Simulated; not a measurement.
# Bands by layer and vacuum level of monolayer T-MgI2, strain +2 %

Aim: the bands that angle-resolved photoemission would see on monolayer T-MgI2, strain +2 %, and the vacuum level. Spin–orbit coupling is left out of the bands unless a step names it.

Method: DFT, PBEsol, plane-wave PAW, scalar-relativistic; PAW set soft_1.

### 1. Set-up

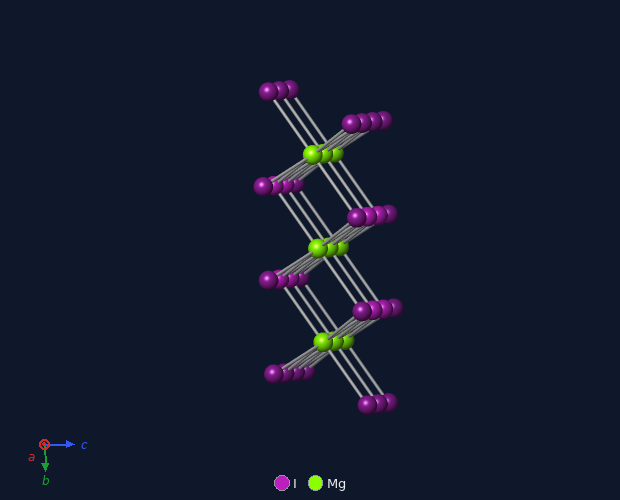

Start, viewed from the side, with the c axis across the page; iodine pink, magnesium green. 2×2×1 cells are drawn. Some periodic images of atoms are drawn too.

The cell holds 3 atoms: 2 I and 1 Mg. Its edges and angles: a = 4.223 Å, b = 4.223 Å, c = 18.440 Å, α = 90.0°, β = 90.0°, γ = 120.0°. It derives from MgI2. How the cell was made: sheets cut from a layered crystal; 1 sheet; biaxial strain (%): 2. Regions: L1, 1 atom (1 I); L2, 1 atom (1 Mg); L3, 1 atom (1 I). Vacuum lies along c.

### 2. Relaxing the atoms

Levels and vacuum steps follow bond lengths, so the atoms are relaxed first. A dispersion term is on.

Input file input.yaml:

```yaml
crystal:
  lattice:
    - [4.2228, 0.0, 0.0]
    - [-2.1114, 3.6570520754, 0.0]
    - [0.0, 0.0, 18.44]
  atoms:
    - { symbol: I, position: [0.333333333, 0.666666667, 0.593275488] }
    - { symbol: Mg, position: [0.0, 0.0, 0.5] }
    - { symbol: I, position: [0.666666667, 0.333333333, 0.406724512] }
kpoints:
  mp_grid: { grid: [6, 6, 1] }
scf:
  occupations: { method: fermi_dirac, width: 0.02 }
  n_extra_bands: 8
hamiltonian:
  xc: pbesol
  pseudopotentials: { kind: paw, paw: { folder: soft_1 }, xc_functional: pbe }
  dispersion: d3bj
output:
  forces: true
  write_potential: true
  volumetric_format: []
relax:
  f_tol: 0.03
  max_steps: 45
```

The run is started by

```bash
$ dft run input.yaml --threads 4 --pin off --max-ram 11264MiB --backend cpu --events-out ev --progress --plain --runs-dir out
```

Numbers of over 12 decimals in the logs are rounded to 6 here.

The log of the run:

```text
scf.n_extra_bands = 8 over 22 filled bands (N_el = 44.0): the run solves 30 bands
Engine: dft, x86_64-unknown-linux-gnu
Pseudopotentials: kind: paw
Pseudopotential: I, paw, valence charge 17, recommended cutoff 420 eV (normal), soft_1/I.paw
Pseudopotential: Mg, paw, valence charge 10, recommended cutoff 420 eV (normal), soft_1/Mg.paw
Functional definition: PBEsol
  exchange = pbesol_x
  correlation = pbesol_c
Crystal: 3 atoms, lattice volume = 284.769 Å³
Basis set: ecut = 420 eV, 5503 PW (Γ), exchange–correlation on 60×60×250 points (8 copies of the dense FFT grid, shifted against one another)
Bands: 30, of which v1, the nominal top of the filled ones, is band 22 counted from 1 (21 counted from 0)
Symmetry: 12 space group operations
Space group: P-3m1 (ITA 164), of the structure as read, at distance tolerance 6.6e-5 Å
k-points: 7 of 36
Non-local potential: I, projectors of the file, l = 0: 2, l = 1: 2, l = 2: 2, l = 3: 1
Non-local potential: Mg, projectors of the file, l = 0: 3, l = 1: 2, l = 2: 1
PAW form: soft (Blöchl's): semilocal exchange-correlation on the pseudo side does not see the compensation charge
PAW frozen core: I, regenerated for the run's functional, and the local potential with it (the file was generated under x = pbe(κ = 0.804, μ = 0.219515), c = pbe(β = 0.066725))
PAW frozen core: Mg, regenerated for the run's functional, and the local potential with it (the file was generated under x = pbe(κ = 0.804, μ = 0.219515), c = pbe(β = 0.066725))
PAW one-centre angular grid: I, 590 points (default); XC on 64 Gauss nodes
PAW one-centre angular grid: Mg, 110 points (default); XC on 64 Gauss nodes
Initial density: superposition of atomic densities (neutral atoms: chi_scale 0, normalization atom)
Initial wavefunctions: pseudopotential atomic-orbital guess
Functional: x = pbesol(κ = 0.804, μ = 0.123457), c = pbesol(β = 0.046)
iter 1 solved again at ethr=1.56e-3 eV; its pass at ethr=3.10e-3 eV (dr2=6.87e-1 eV) is discarded
SCF iter   1: F=—  HF=-16780.691741 eV  |F-HF|=—  |Δ(HF+E_count)|=         —  Δρ=1.01e-2  dr2=6.33e-1  ethr=1.56e-3  ⟨swp⟩=1.4  Hψ=1508  notcnv=0
preconditioner: auto → Resta (q_TF=auto, 1.999 Å⁻¹)  ε∞=1.7  [insulator: Δε(μ)=3.945 eV  Ē_g=10.824 eV  σ=0.020 eV  W_gap=1.00  n_scr=40 (ndim 8)  ℏωp=8.8 eV  f_vac=0.618  D(μ)=0.00/eV (n_scr^D=0)  ε∞_Penn≈1.7  vacuum switching on, ρ_ref=8.5e-3 e/Å³]
SCF iter   2: F=—  HF=-16780.520864 eV  |F-HF|=—  |Δ(HF+E_count)|=   1.71e-1  Δρ=4.88e-3  dr2=9.75e-2  ethr=1.44e-3  ⟨swp⟩=3.0  Hψ=338  notcnv=0
SCF iter   3: F=—  HF=-16780.504268 eV  |F-HF|=—  |Δ(HF+E_count)|=   1.66e-2  Δρ=1.70e-3  dr2=1.60e-2  ethr=2.22e-4  ⟨swp⟩=3.6  Hψ=363  notcnv=0
SCF iter   4: F=—  HF=-16780.501871 eV  |F-HF|=—  |Δ(HF+E_count)|=   2.40e-3  Δρ=5.80e-4  dr2=9.64e-4  ethr=3.63e-5  ⟨swp⟩=4.7  Hψ=424  notcnv=0
SCF iter   5: F=—  HF=-16780.501902 eV  |F-HF|=—  |Δ(HF+E_count)|=   3.10e-5  Δρ=1.26e-4  dr2=2.70e-5  ethr=2.19e-6  ⟨swp⟩=2.0  Hψ=248  notcnv=0
SCF iter   6: F=-16780.501917 eV  HF=-16780.501917 eV  |F-HF|=4.62e-7  |Δ(HF+E_count)|=   1.42e-5  Δρ=1.83e-5  dr2=5.40e-7  ethr=5.11e-8  ⟨swp⟩=12.0  Hψ=1710  notcnv=0
SCF 1 converged in 6 iterations: F = -16780.501917 eV  dr2 = 5.40e-7
  greatest PAW one-centre occupation: 1.000 electrons in one spin orbital (limit 2), on the Mg atom at site 1 (counted from 0), in its partial waves of l = 0
relax step   1: F+E_penalty+E_count = -16780.50191711 eV  Δ(F+E_penalty+E_count) = +0.000e0 eV  max|allowed force component| = 4.236e-1 eV/Å  Δτ_max = 0.0000 Å  (6 SCF iters, dr2 threshold 2.25e-5 eV, accepted)
Initial density: handed on by an earlier stage of this run
Initial wavefunctions: those handed on with the density
iter 1 solved again at ethr=4.38e-5 eV; its pass at ethr=3.10e-3 eV (dr2=1.93e-2 eV) is discarded
SCF iter   1: F=—  HF=-16780.541310 eV  |F-HF|=—  |Δ(HF+E_count)|=         —  Δρ=2.62e-3  dr2=3.47e-2  ethr=4.38e-5  ⟨swp⟩=3.0  Hψ=1006  notcnv=0  defer=22
eigensolver tolerance schedule calibrated: the retry pair's looser diagonalisation under-reported the residual by θ = 0.44 (0.24/decade); ethr = c·dr2/N_el runs at the constant in force after the calibration composes with the one it found (an armed cap, an earlier calibration), c = 1.7e-2
preconditioner: auto → Resta (q_TF=auto, 1.999 Å⁻¹)  ε∞=1.7  [insulator: Δε(μ)=3.695 eV  Ē_g=10.768 eV  σ=0.020 eV  W_gap=1.00  n_scr=40 (ndim 8)  ℏωp=8.8 eV  f_vac=0.639  D(μ)=0.00/eV (n_scr^D=0)  ε∞_Penn≈1.7  vacuum switching on, ρ_ref=8.4e-3 e/Å³]
SCF iter   2: F=—  HF=-16780.533070 eV  |F-HF|=—  |Δ(HF+E_count)|=   8.24e-3  Δρ=1.08e-3  dr2=3.44e-3  ethr=1.36e-5  ⟨swp⟩=4.0  Hψ=445  notcnv=0  defer=22
SCF iter   3: F=—  HF=-16780.532430 eV  |F-HF|=—  |Δ(HF+E_count)|=   6.40e-4  Δρ=5.33e-4  dr2=7.15e-4  ethr=1.35e-6  ⟨swp⟩=2.1  Hψ=382  notcnv=0  defer=22
SCF iter   4: F=—  HF=-16780.532340 eV  |F-HF|=—  |Δ(HF+E_count)|=   9.01e-5  Δρ=6.21e-5  dr2=1.19e-5  ethr=2.81e-7  ⟨swp⟩=3.0  Hψ=408  notcnv=0  defer=22
SCF iter   5: F=-16780.532344 eV  HF=-16780.532344 eV  |F-HF|=2.46e-7  |Δ(HF+E_count)|=   4.14e-6  Δρ=1.12e-5  dr2=3.60e-7  ethr=4.41e-9  ⟨swp⟩=11.7  Hψ=1425  notcnv=0
SCF 2 converged in 5 iterations: F = -16780.532344 eV  dr2 = 3.60e-7
  Residual-converged pass: ⟨swp⟩=1.0  Hψ=238  notcnv=0  max |occ|·‖R‖ = 6.9e-9 eV (tolerance 1.0e-8 eV)  dr2=3.60e-7  dr2_onsite=6.38e-8  max |Δocc| = 0.0e0
relax step   2: F+E_penalty+E_count = -16780.53234417 eV  Δ(F+E_penalty+E_count) = -3.043e-2 eV  max|allowed force component| = 2.342e-1 eV/Å  Δτ_max = 0.1417 Å  (5 SCF iters, dr2 threshold 1.12e-5 eV, accepted)
SCF iter   1: F=—  HF=-16780.543505 eV  |F-HF|=—  |Δ(HF+E_count)|=         —  Δρ=7.03e-4  dr2=2.26e-3  ethr=6.01e-5  ⟨swp⟩=6.0  Hψ=640  notcnv=0  defer=21
preconditioner: auto → Resta (q_TF=auto, 1.999 Å⁻¹)  ε∞=1.7  [insulator: Δε(μ)=3.718 eV  Ē_g=10.715 eV  σ=0.020 eV  W_gap=1.00  n_scr=40 (ndim 8)  ℏωp=8.8 eV  f_vac=0.634  D(μ)=0.00/eV (n_scr^D=0)  ε∞_Penn≈1.7  vacuum switching on, ρ_ref=8.3e-3 e/Å³]
SCF iter   2: F=—  HF=-16780.542921 eV  |F-HF|=—  |Δ(HF+E_count)|=   5.84e-4  Δρ=3.10e-4  dr2=2.41e-4  ethr=5.13e-6  ⟨swp⟩=2.4  Hψ=341  notcnv=0  defer=21
SCF iter   3: F=—  HF=-16780.542886 eV  |F-HF|=—  |Δ(HF+E_count)|=   3.46e-5  Δρ=1.48e-4  dr2=5.15e-5  ethr=5.48e-7  ⟨swp⟩=2.0  Hψ=228  notcnv=0  defer=21
SCF iter   4: F=-16780.542883 eV  HF=-16780.542883 eV  |F-HF|=2.25e-7  |Δ(HF+E_count)|=   3.21e-6  Δρ=1.80e-5  dr2=1.01e-6  ethr=7.79e-9  ⟨swp⟩=10.6  Hψ=1578  notcnv=0
SCF 3 converged in 4 iterations: F = -16780.542883 eV  dr2 = 1.01e-6
relax step   3: F+E_penalty+E_count = -16780.54288305 eV  Δ(F+E_penalty+E_count) = -1.054e-2 eV  max|allowed force component| = 3.693e-2 eV/Å  Δτ_max = 0.0392 Å  (4 SCF iters, dr2 threshold 3.43e-6 eV, accepted)
SCF iter   1: F=—  HF=-16780.543326 eV  |F-HF|=—  |Δ(HF+E_count)|=         —  Δρ=1.38e-4  dr2=8.90e-5  ethr=1.84e-6  ⟨swp⟩=4.0  Hψ=514  notcnv=0  defer=21
preconditioner: auto → Resta (q_TF=auto, 1.999 Å⁻¹)  ε∞=1.7  [insulator: Δε(μ)=3.695 eV  Ē_g=10.704 eV  σ=0.020 eV  W_gap=1.00  n_scr=40 (ndim 8)  ℏωp=8.8 eV  f_vac=0.634  D(μ)=0.00/eV (n_scr^D=0)  ε∞_Penn≈1.7  vacuum switching on, ρ_ref=8.3e-3 e/Å³]
SCF iter   2: F=—  HF=-16780.543167 eV  |F-HF|=—  |Δ(HF+E_count)|=   1.59e-4  Δρ=6.24e-5  dr2=1.13e-5  ethr=2.02e-7  ⟨swp⟩=2.0  Hψ=295  notcnv=0  defer=21
SCF iter   3: F=—  HF=-16780.543166 eV  |F-HF|=—  |Δ(HF+E_count)|=   1.12e-6  Δρ=3.05e-5  dr2=2.49e-6  ethr=2.56e-8  ⟨swp⟩=2.0  Hψ=231  notcnv=0  defer=21
SCF iter   4: F=-16780.543166 eV  HF=-16780.543166 eV  |F-HF|=2.88e-8  |Δ(HF+E_count)|=   6.69e-8  Δρ=3.73e-6  dr2=4.27e-8  ethr=2.27e-10  ⟨swp⟩=9.0  Hψ=1385  notcnv=0
SCF 4 converged in 4 iterations: F = -16780.543166 eV  dr2 = 4.27e-8
relax step   4: F+E_penalty+E_count = -16780.54316612 eV  Δ(F+E_penalty+E_count) = -2.831e-4 eV  max|allowed force component| = 1.147e-3 eV/Å  Δτ_max = 0.0074 Å  (4 SCF iters, accepted)
NSCF: frozen V_eff on 7 k-points
the band table was solved once a step of the walk had ended and its energy, with any forces and stress, was formed, with the checks that follow a solve (1446 applications of the Hamiltonian). They found nothing against the state; the energy, forces and stress were not computed again (output.eigenvalues in the input reference)
WARN: The output density's exchange-correlation potential varies sharply where the density is thin. Do not read a vacuum level from v_tot or v_xc, or from such a field of the output density. On a cell that repeats whose density bears no net charge and no dipole along the vacuum's axis use v_es (v_loc + v_h of the components); under efield.dipole_correction with no amplitude use v_es + v_field, which holds any externa [...]
SCF converged after 4 iterations
Free energy (F): -16780.543166 eV
Harris-Foulkes:  -16780.543166 eV  (|F-HF|=2.88e-8)
Internal energy: -16780.543166 eV  (E = F + TS)
E sigma→0 (E₀):  -16780.543166 eV
Fermi energy:    -0.679660 eV
--- Per-component energies (eV) ---
  E_band       = -1438.563203
  E_kinetic    = 389.300834
  E_local      = -23774.449018  (includes V_loc(G=0)·N_el)
  E_nonlocal   = 432.213197
  E_hartree    = 11237.284238
  E_xc         = -240.348262
  E_vxc        = -255.436344  (∫ρ·V_xc dr)
  E_paw        = -9699.826430  (= ΣΔE_a)
  E_vpaw       = -704.744824  (= ΣTr[D̂ρ^β])
  E_aug_tail   = -0.005072  (compensation charges beyond the density's cutoff)
  E_ewald      = 4874.967569
  E_disp       = -0.563355  (pairwise vdW)
  E_core_change = 0.883134  (= ΣΔE_core)
  E_smearing   = -0.000000  (= −TS)
  E_closure    = 0.000000  (closes the sum)
  Σ components = -16780.543166   (vs F -16780.543166, Δ=0.00e0)
--- Forces (eV/Å), atoms counted from 1 ---
  atom   1  I      0.00000000     0.00000000     0.00114698
  atom   2  Mg     0.00000000     0.00000000     0.00000000
  atom   3  I      0.00000000    -0.00000000    -0.00114698
  max |Σ_I F_I| component: 2.17e-19 eV/Å
--- Band table (eV; the first three rows and the last of 7) ---
  k-point 0: bands = [... 18 lower, -2.8323, -2.8323, -2.5229, -2.5229, 1.4865, 2.2666, 3.6877, 3.7881, ... 4 higher]
  k-point 1: bands = [... 18 lower, -3.2260, -3.1193, -2.8222, -2.5815, 2.1399, 2.9206, 3.6292, 3.8167, ... 4 higher]
  k-point 2: bands = [... 18 lower, -3.8350, -3.5290, -2.8956, -2.7881, 1.5697, 3.0237, 3.6643, 4.6445, ... 4 higher]
  k-point 6: bands = [... 18 lower, -4.8605, -4.2698, -3.1009, -3.1009, 2.0973, 4.1980, 4.1980, 5.3044, ... 4 higher]
--- Relaxed structure (4 steps of the walk, 4 accepted, 0 SCFs on fresh bases) ---
  F+E_penalty+E_count = -16780.54316612 eV   max|allowed force component| = 1.147e-3 eV/Å
  atoms:
    - { symbol: I, position: [0.333333, 0.666667, 0.588115] }
    - { symbol: Mg, position: [0, 0, 0.5] }
    - { symbol: I, position: [0.666667, 0.333333, 0.411885] }
```

The job ended after 9.2 s (4 threads of Intel Xeon at 2.50GHz (Skylake/Cascade Lake), shared host; peak memory 0.58 GiB; 28 s of CPU time).

Relaxation path:

| step | energy less that of the first step (eV) | largest force component (eV/Å) |
| --- | --- | --- |
| 1 | 0.0000 | 0.4236 |
| 2 | -0.0304 | 0.2342 |
| 3 | -0.0410 | 0.0369 |
| 4 | -0.0412 | 0.0011 |

Forces are held to the 12 operations that the run works with; a distortion that breaks them can't arise in this run.

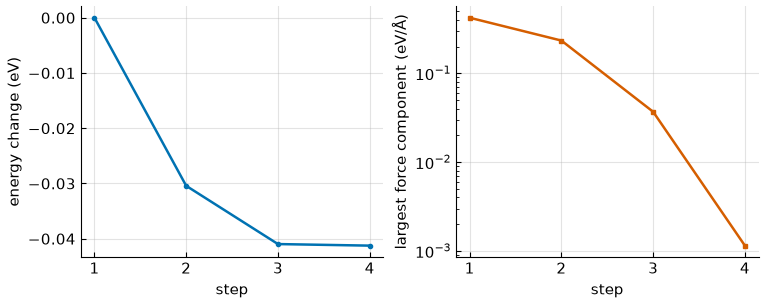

Energy and largest force along the relaxation.

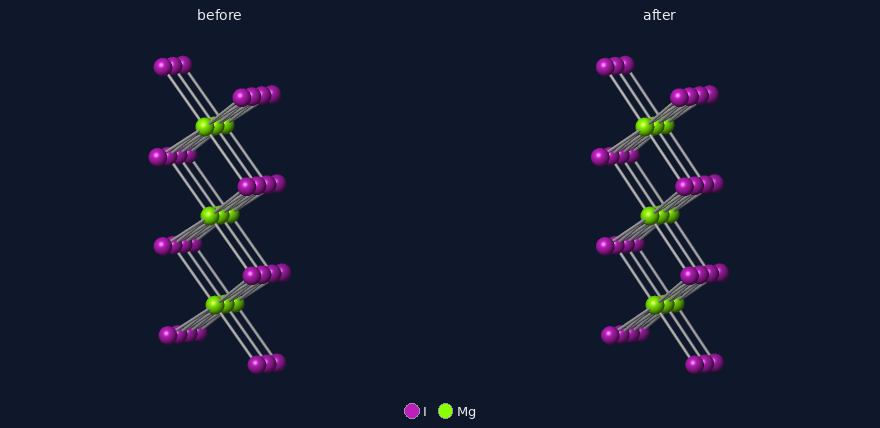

The structure before and after the relaxation, drawn at the same scale.

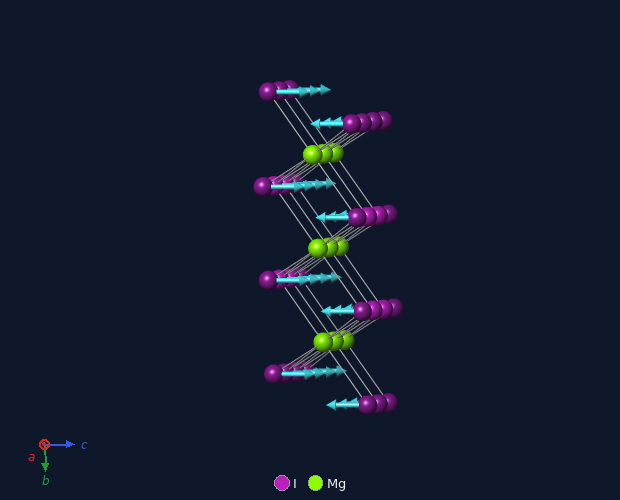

Displacements in the relaxation, exaggerated; the longest in the cell stands for 0.10 Å. 2×2×1 cells are drawn. Some periodic images of atoms are drawn too.

The atoms that moved most (Å):

```csv
atom,dx,dy,dz,length
I3,0.000,0.000,0.095,0.095
I1,0.000,0.000,-0.095,0.095
```

Final coordinates:

```xyz
3
Lattice="4.2228 0.0000 0.0000 -2.1114 3.6571 0.0000 0.0000 0.0000 18.4400" Properties=species:S:1:pos:R:3
I     0.0000    2.4380   10.8448
Mg    0.0000    0.0000    9.2200
I     2.1114    1.2190    7.5952
```

This step gave:

```yaml
free_energy: -16780.5432 eV
fermi_energy: -0.6797 eV
symmetry_operations: 12
gap_on_the_k_mesh: 3.692 eV
ionisation_potential_upper_face: 6.574 eV
upper_vacuum_level_less_the_lowest_empty_level_kohn_sham_affinity: 2.882 eV
ionisation_potential_lower_face: 6.574 eV
```

The relaxation ends 14 meV an atom lower, with a largest force component of 0.0011 eV/Å.

(Part 1 of 2 ends here.)

[Logs are printed without paths, hosts, clocks, repeated set-up lines and the standing remarks that a program may print on its own settings, such as how far it seeks lower states.]

[Hosts, paths, dates, database ids (printed as entryN), source tags and the programs' standing remarks are cut or masked in the printed files.]

[Maps of the electrostatic potential energy from the program leave out the sawtooth potential of an applied field or a dipole correction, so their vacuum need not be flat; work functions include it.]
